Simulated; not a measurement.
# BP (F-43m):Hf_B, thermodynamic levels from a 54-atom cell

Aim: at which Fermi levels does Hf_B in BP (F-43m) change its charge? The model is a cell of 54 host atoms with 1 B taken out and 1 Hf put in.

Program: an electronic-structure code. Level of theory: place-levels on r2SCAN runs: charge-transition levels and formation energies with image-charge correction and potential alignment at the atomic sites; PAW set soft_1. Results are calculated unless marked as measured.

### Step 1. The starting structure

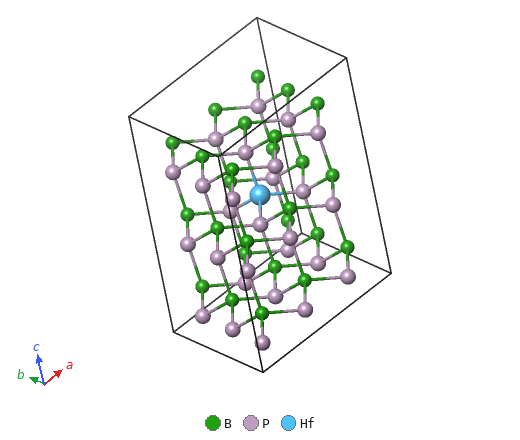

The cell as given, slightly off an axis (boron green, phosphorus pink, hafnium blue).

The cell holds 54 atoms: 26 B, 27 P and 1 Hf. Cell: a = 9.623 Å, b = 9.623 Å, c = 9.623 Å, α = 60.0°, β = 60.0°, γ = 60.0°. It derives from BP (space group F-43m). Nearest the centre at fractional (0.667, 0.333, 0.667): Hf47 at 0.00 Å, P22 at 1.96 Å, P40 at 1.96 Å, P24 at 1.96 Å, P28 at 1.96 Å, B41 at 3.21 Å, B35 at 3.21 Å, B29 at 3.21 Å.

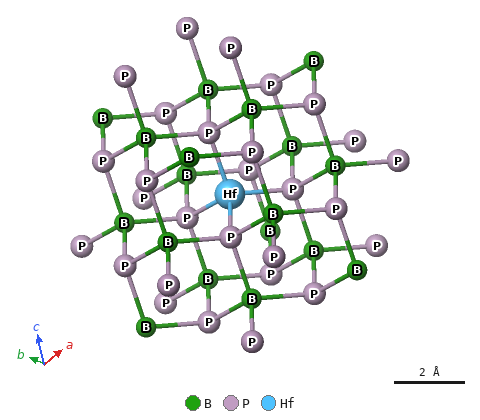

The atoms within 5 Å of the centre.

Coordinates:

```xyz
54
Lattice="0.0000 6.8046 6.8046 6.8046 0.0000 6.8046 6.8046 6.8046 0.0000" Properties=species:S:1:pos:R:3 pbc="T T T"
B     0.0000    0.0000    0.0000
P     3.4023    3.4023    3.4023
B     2.2682    2.2682    0.0000
P     5.6705    5.6705    3.4023
B     4.5364    4.5364    0.0000
P     7.9386    7.9386    3.4023
B     2.2682    0.0000    2.2682
P     5.6705    3.4023    5.6705
B     4.5364    2.2682    2.2682
P     7.9386    5.6705    5.6705
B     6.8046    4.5364    2.2682
P    10.2068    7.9386    5.6705
B     4.5364    0.0000    4.5364
P     7.9386    3.4023    7.9386
B     6.8046    2.2682    4.5364
P    10.2068    5.6705    7.9386
B     9.0727    4.5364    4.5364
P    12.4750    7.9386    7.9386
B     0.0000    2.2682    2.2682
P     3.4023    5.6705    5.6705
B     2.2682    4.5364    2.2682
P     5.6705    7.9386    5.6705
B     4.5364    6.8046    2.2682
P     7.9386   10.2068    5.6705
B     2.2682    2.2682    4.5364
P     5.6705    5.6705    7.9386
B     4.5364    4.5364    4.5364
P     7.9386    7.9386    7.9386
B     6.8046    6.8046    4.5364
P    10.2068   10.2068    7.9386
B     4.5364    2.2682    6.8046
P     7.9386    5.6705   10.2068
B     6.8046    4.5364    6.8046
P    10.2068    7.9386   10.2068
B     9.0727    6.8046    6.8046
P    12.4750   10.2068   10.2068
B     0.0000    4.5364    4.5364
P     3.4023    7.9386    7.9386
B     2.2682    6.8046    4.5364
P     5.6705   10.2068    7.9386
B     4.5364    9.0727    4.5364
P     7.9386   12.4750    7.9386
B     2.2682    4.5364    6.8046
P     5.6705    7.9386   10.2068
B     4.5364    6.8046    6.8046
P     7.9386   10.2068   10.2068
Hf    6.8046    9.0727    6.8046
P    10.2068   12.4750   10.2068
B     4.5364    4.5364    9.0727
P     7.9386    7.9386   12.4750
B     6.8046    6.8046    9.0727
P    10.2068   10.2068   12.4750
B     9.0727    9.0727    9.0727
P    12.4750   12.4750   12.4750
```

Screening for the image-charge correction: ε∞ = 9.31, ε0 = 9.42, computed on the host (DFPT, PBEsol, on the r2SCAN cell), and a cell off the functional's own equilibrium shifts the ionic part.

The cell's shortest repeat is 9.6 Å.

### Step 2. What was run first

Levels follow from differences of total energies between charge states, each relaxed by itself.

Each atom starts 0.05 Å or so off its site in a random direction: a symmetric start keeps its symmetry, and would miss off-centre moves and Jahn–Teller distortions. Forces are taken on a 2×2×2 shifted mesh. The cell holds 1 electron more than the neutral one, with a uniform background that keeps it neutral on the whole.

The sampling was tested on the host first: at the k-points planned (1x1x1 shifted 0.25 0.25 0.25) its energy lies 0.152 eV an atom from the dense-mesh value, so the final energies take a denser sampling.

One state's input; the others differ in charge, spin, start and seed, and in occupations where the table says so.

File qm1.relax/input.yaml:

```yaml
crystal:
  lattice:
    - [0.0, 2.26818541, 2.26818541]
    - [2.26818541, 0.0, 2.26818541]
    - [2.26818541, 2.26818541, 0.0]
  atoms:
    - { symbol: B, position: [0.0, 0.0, 0.0] }
    - { symbol: P, position: [0.75, 0.75, 0.75] }
  supercell: [3, 3, 3]
  defects: [{ substitution: { at: 46, symbol: Hf } }]
total_charge: -1
basis:
  ecutwfc: 500
  xc_grid: 2
hamiltonian:
  xc: r2scan
  pseudopotentials: { kind: paw, paw: { folder: soft_1 } }
kpoints:
  mp_grid: { grid: [2, 2, 2], shift: [0.5, 0.5, 0.5] }
scf:
  occupations: { method: fixed }
  max_iter: 60
output:
  forces: true
  charged_corrections: { epsilon: 9.31, static_epsilon: 9.42 }
relax:
  f_tol: 0.02
  max_steps: 80
  random_displacement: { amplitude: 0.05, seed: 831 }
checkpoint:
  write: "../qm1.relax.run"
  compress: false
  write_wavefunctions: true
  write_every: 100000
```

Command:

```bash
$ dft run input.yaml --threads 4 --pin off --max-ram 7536MiB --backend cpu --events-out ev --progress --plain --runs-dir out
```

The run of this state that the levels use, under r2SCAN:

File qm1.point/input.yaml:

```yaml
crystal:
  checkpoint: "../qm1.relax.run"
  host: checkpoint
total_charge: -1
basis:
  ecutwfc: 500
  xc_grid: 2
hamiltonian:
  xc: r2scan
  pseudopotentials: { kind: paw, paw: { folder: soft_1 } }
kpoints:
  mp_grid: { grid: [2, 2, 2], shift: [0.5, 0.5, 0.5] }
scf:
  occupations: { method: fixed }
  max_iter: 60
output:
  forces: true
  eigenvalues: true
  charged_corrections:
    epsilon: 9.31
    static_epsilon: 9.42
    defect_position: [0.666667, 0.333333, 0.666667]
  eigenstates: { localisation: true }
  populations: true
  band_densities: [{ bands: [v1, v1] }, { bands: [c1, c1] }]
  write_density: true
  write_potential: true
  volumetric_format: npy
checkpoint:
  read: "../qm1.relax.run"
  write: "../qm1.point.run"
  compress: false
  write_wavefunctions: false
  write_every: 100000
```

Relaxations under r2SCAN at a 2×2×2 shifted mesh; times on 4 threads of Arm Neoverse N1, shared host:

```
charge  moment (μB)  occupations    outcome  steps  largest displacement against the far atoms (Å)     time
    −1            0        fixed  converged     11                                            1.06    9 min
     0            1        fixed  converged     13                                            0.97   25 min
    +1            0        fixed  converged      8                                            0.45  6.6 min
    −1            2        fixed  converged      8                                            0.43   16 min
```

Single points under r2SCAN at a 2×2×2 shifted mesh; times on 4 threads of Arm Neoverse N1, shared host:

```
charge  moment (μB)  occupations    outcome     time
    −1            0        fixed  converged     50 s
     0            1        fixed  converged     97 s
    +1            0        fixed  converged     53 s
    −1            2        fixed  converged  1.8 min
```

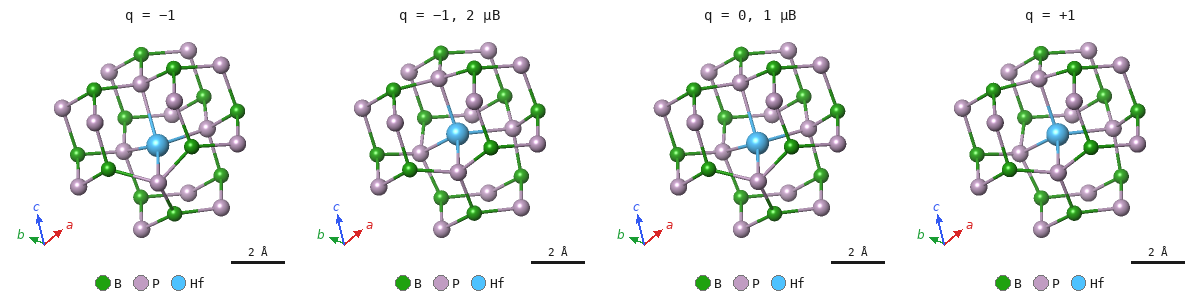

The structures near the centre after relaxation with r2SCAN, by charge.

Distances (Å) from Hf47 to the nearest atoms after relaxation with r2SCAN:

```
charge  moment (μB)      1.      2.      3.      4.      5.      6.
    −1            0  P 2.28  P 2.43  P 2.43  P 2.43  B 2.71  B 2.71
    −1            2  P 2.31  P 2.33  P 2.33  P 2.33  B 3.19  B 3.20
     0            1  P 2.32  P 2.41  P 2.41  P 2.41  B 2.80  B 2.80
    +1            0  P 2.33  P 2.34  P 2.35  P 2.35  B 3.20  B 3.20
```

### Step 3. Levels against the band edges, r2SCAN

A charged cell interacts with its images and the background, and its potential has another zero than the host's. place-levels removes the first by a point-charge model, screened by the static dielectric constant since the ions have relaxed around the charge, and the second by comparing potentials at atoms far from the defect.

The host is a run of the defect-free crystal in the same cutoffs, grids and k-points, so that basis and sampling errors cancel in part in the differences. The host is run in a cell of 2 atoms on a matching mesh. Its band edges are searched through the zone by a band path, so the gap is smaller than, or equal to, that on the mesh. Chemical potentials are energies per atom of B (alpha-rhombohedral (B12)) and Hf (hcp), run with the same functional and cutoff.

File levels.point.yaml:

```yaml
host:
  run: host.point.run
states: [qm1.point.run, q0_M1.point.run, qp1.point.run, qm1_M2.point.run]
geometry_from:
  qm1.point.run: qm1.relax.run
  q0_M1.point.run: q0_M1.relax.run
  qp1.point.run: qp1.relax.run
  qm1_M2.point.run: qm1_M2.relax.run
  host.point.run: host.relax.run
chemical_potentials:
  B:
    energy: -156.554104
    dataset: <sha256 of the dataset>
  Hf:
    energy: -15733.791958
    dataset: "<sha256 of the dataset>"
epsilon: 9.31
static_epsilon: 9.42
vertical:
  - { from: qm1.point.run, to: qm1.point_neutral.run }
  - { from: qp1.point.run, to: qp1.point_neutral.run }
  - { from: qm1_M2.point.run, to: qm1_M2.point_neutral.run }
```

Command:

```bash
$ dft place-levels levels.point.yaml -- --threads 4 --pin off --max-ram 7536MiB
```

Numbers of over 12 decimals in the logs are rounded to 6 here.

What it wrote:

```text
[... repeated set-up lines and file paths are left out, and long positions are rounded to six places ...]
(+1/0) 0.981 eV above the valence edge, 0.426 eV under the conduction edge
(0/-1) 1.293 eV above the valence edge, 0.114 eV under the conduction edge
formation energy of charge +1: +5.054 eV with the Fermi level at the valence edge
formation energy of charge 0: +6.035 eV with the Fermi level at the valence edge
formation energy of charge -1: +7.329 eV with the Fermi level at the valence edge
vertical -1 to 0: no energy, since no alignment is typed
  the change from vertical[0].from (qm1.point.run) to vertical[0].to (qm1.point_neutral.run): by its potential at epsilon 9.31 it stands at 0.623 0.290 0.623, with an rms radius of about 2.6 Å (1.5 1.5 1.5 Å across the planes of the cell's vectors); [...]
vertical +1 to 0: no energy, since no alignment is typed
  the change from vertical[1].from (qp1.point.run) to vertical[1].to (qp1.point_neutral.run): by its potential at epsilon 9.31 it stands at 0.643 0.308 0.642, with an rms radius of about 2.5 Å (1.4 1.4 1.5 Å across the planes of the cell's vectors); [...]
vertical -1 to 0: no energy, since no alignment is typed
  the change from vertical[2].from (qm1_M2.point.run) to vertical[2].to (qm1_M2.point_neutral.run): by its potential at epsilon 9.31 it stands at 0.639 0.303 0.638, with an rms radius of about 3.3 Å (1.9 1.9 1.9 Å across the planes of the cell's vectors); [...]
  edges by r2scan, gap 1.407 eV; the host is sampled to repeats of 19.25 Å
  the defect's cells are sampled to repeats of 19.25 Å, like sampling
  charge +1: -40332.0039 eV with its correction of +0.799 eV, at epsilon 9.42, aligned at sites: +0.5410 eV, mean over 19 atomic sites at or beyond 4.81 Å from the defect at [0.6667, 0.3333, 0.6667], with +0.000000 for the charge's moments and without [...]
  charge 0: +0.000 eV for its dipole among its images, +0.093 omitted
  charge -1: -40311.2703 eV with its correction of -0.356 eV, at epsilon 9.42, aligned at sites: +0.6138 eV, mean over 19 atomic sites at or beyond 4.81 Å from the defect at [0.6667, 0.3333, 0.6667], with +0.000000 for the charge's moments and without [...]
  charge -1: states[3] (qm1_M2.point.run) stands 0.751 eV higher, with a moment of 2.00 μB against 0.00
  of states[2] (qp1.point.run): it parts from the run at its places by a charge that spreads by about 1.5 Å along one vector (1.4 Å or more is wide), by its potential at epsilon 9.31, taken for that of held ions (one typed too small widens it), where the cell [...]
  of states[1] (q0_M1.point.run): the far atoms show a dipole or second moment of the defect's charge, for which the correction takes or leaves out 0.093 eV: further moments aren't read, and the relaxed atoms' own pattern can pass for one, so compare a larger [...]
  of states[0] (qm1.point.run): it parts from the run at its places by a charge that spreads by about 1.5 Å along one vector (1.4 Å or more is wide), by its potential at epsilon 9.31, taken for that of held ions (one typed too small widens it), where the cell [...]
  of states[3] (qm1_M2.point.run): it parts from the run at its places by a charge that spreads by about 1.9 Å along one vector (1.4 Å or more is wide), by its potential at epsilon 9.31, taken for that of held ions (one typed too small widens it), where the [...]
  of vertical[0].from (qm1.point.run): it parts from the run at its places by a charge that spreads by about 1.5 Å along one vector (1.4 Å or more is wide), by its potential at epsilon 9.31, taken for that of held ions (one typed too small widens it), where [...]
  of vertical[0].to (qm1.point_neutral.run): stability_check_not_made
  of vertical[1].from (qp1.point.run): it parts from the run at its places by a charge that spreads by about 1.5 Å along one vector (1.4 Å or more is wide), by its potential at epsilon 9.31, taken for that of held ions (one typed too small widens it), where [...]
  of vertical[1].to (qp1.point_neutral.run): band_overlap_at_count; stability_check_not_made
  of vertical[2].from (qm1_M2.point.run): its moments are held at its close (magnetization.spin_locking), by a field of 0.109 eV a Bohr magneton, and its energy and levels are of the state that this holds: a run that lets them go can end lower; [...]
  of vertical[2].to (qm1_M2.point_neutral.run): it set out from the moments of a save, which an earlier run chose (saved_moments_taken); band_overlap_at_count; stability_check_not_made
```

Wall time 0.63 s (4 threads of Arm Neoverse N1, shared host).

Levels between the charges placed, in eV above the valence top:

```
        gap (eV)  (+1/0)  (0/−1)
r2SCAN      1.41    0.98    1.29
```

Corrections by state:

```
charge  moment (μB)  image terms and alignment (eV)  band filling (eV)  ε used  over the lowest of its charge, as the program ranks them, band filling apart (eV)
    +1          0.0                           0.799                  -    9.42                                                                              0.000
     0          1.0                           0.000                  -       -                                                                              0.000
    −1          0.0                          -0.356                  -    9.42                                                                              0.000
    −1          2.0                          -0.374                  -    9.42                                                                              0.751
```

The charged structures listed were also run neutral, and place-levels reads from each pair, by the potential or the spins, how wide the charge is by which they differ; that can be the carrier of either run.

```
charge  rms radius (Å)  spread where it is widest against the cell (Å)  wide from (Å)  reading
    +1             2.5                                            1.46           1.36     wide
    −1             2.6                                            1.52           1.36     wide
```

The neutral runs of these pairs need not share the spin of the lowest neutral state, and very wide values only mean spread over the cell.

From the program's caveats on the states, each cut to its opening words:

- charge +1, −1: it parts from the run at its places by a charge that spreads by about 1.5 Å along one vector (1.4 Å or more is wide), by its potential at epsilon 9.31, taken [...]
- charge 0 (1 μB): the far atoms show a dipole or second moment of the defect's charge, for which the correction takes or leaves out 0.093 eV: further moments aren't read, and [...]
- charge 0 (1 μB), −1 (2 μB): flagged: stability check not made
- charge −1 (2 μB): it parts from the run at its places by a charge that spreads by about 1.9 Å along one vector (1.4 Å or more is wide), by its potential at epsilon 9.31, taken [...]
- charge −1 (2 μB): its alignment with the host at atomic sites is doubtful: the mean over the far sites moves by +0.0756 eV from their farther parts to their nearer, more than [...]
- charge −1 (2 μB): its moments are held at its close (magnetization.spin_locking), by a field of 0.109 eV a Bohr magneton, and its energy and levels are of the state that this [...]
- charge −1 (2 μB): filled levels lie above empty ones at the fixed electron count

The host's formation energy from the elements is -0.484 eV per atom; it sets how far the chemical potentials can move.

Limit set by the element alone; other compounds of these elements are not counted. Chemical potentials from the elements' reference states: B 0.00 eV, P -0.97 eV, Hf 0.00 eV. Formation energy by charge state (B-rich; gap 1.41 eV):

```
charge  at valence top (eV)  at conduction bottom (eV)  correction included (eV)
    +1                 5.05                       6.46                      0.80
     0                 6.04                       6.04                      0.00
    −1                 7.33                       5.92                     -0.36
```

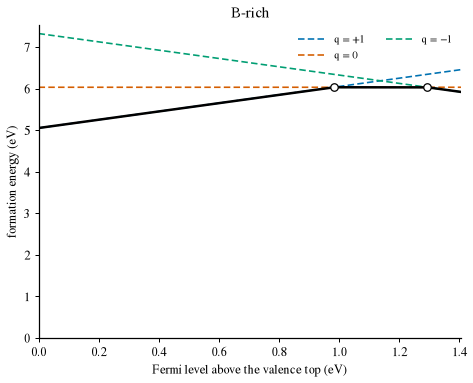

Formation energy against Fermi level; the thick line follows the lowest charge state and circles mark the transition levels.

Limit set by the element alone; other compounds of these elements are not counted. Chemical potentials from the elements' reference states: P 0.00 eV, B -0.97 eV, Hf 0.00 eV. Formation energies (P-rich), with the Fermi level at the valence top and at the conduction bottom (gap 1.41 eV):

```
charge  at valence top (eV)  at conduction bottom (eV)  correction included (eV)
    +1                 4.09                       5.49                      0.80
     0                 5.07                       5.07                      0.00
    −1                 6.36                       4.95                     -0.36
```

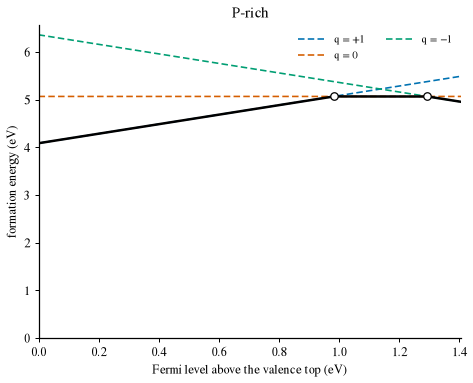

Formation energy against Fermi level; the thick line follows the lowest charge state and circles mark the transition levels.

### Step 4. Results

```
gap of the host                                                          : 1.41 eV (r2SCAN)
level (plus 1/0)                                                         : 0.98 eV above the valence top
level (0/minus 1)                                                        : 1.29 eV above the valence top
lowest of the charges placed, just above the valence top (0.02 eV)       : +1
lowest of the charges placed, just below the conduction bottom (0.02 eV) : −1
lowest formation energy at mid-gap of the charges run, B-rich            : 5.76 eV
lowest formation energy at mid-gap of the charges run, P-rich            : 4.79 eV
```

Of the charges placed (−1, 0 and +1), the lowest changes at 0.98 eV (+1/0) and 1.29 eV (0/−1) above the valence top, in a gap of 1.41 eV. (+1/0) and (0/−1) lie nearer to a band edge than the share of the finite-size correction in them (0.80 and 0.36 eV), and that correction holds for a localised charge alone. (0/−1) lies 0.11 eV from a band edge, less than the doubt on such levels. Charges above +1 and below −1 were not placed, so these runs say nothing of levels that involve them. States placed: +1 at 0 μB; 0 at 1 μB; −1 at 0 μB and 2 μB. Other spin states or structures, where not listed, weren't placed. Hf is taken at its element; compounds, which aren't counted here, bound the chemical potentials and would shift these formation energies. The program doubts the alignment of potentials for at least one state, a sign that the cell is small. Limits: r2SCAN makes the gap too small and tends to spread out bound carriers; spin–orbit coupling, which can matter with heavy atoms, is left out.

[Logs are printed without paths, hosts, clocks, repeated set-up lines and the standing remarks that a program may print on its own settings, such as how far it seeks lower states.]

[Hosts, paths, dates, database ids (printed as entryN), source tags and the programs' standing remarks are cut or masked in the printed files.]

[Where a table of states has a column of steps, it counts the stored structures, which are thinned; the runs took as many ionic steps or more.]

[A defect's name tells the site on which it was built; relaxed atoms can leave that site.]

[For some hosts the program warned that the k-mesh of the response run may be too coarse for force constants and the static dielectric constant; such warnings are not shown here.]
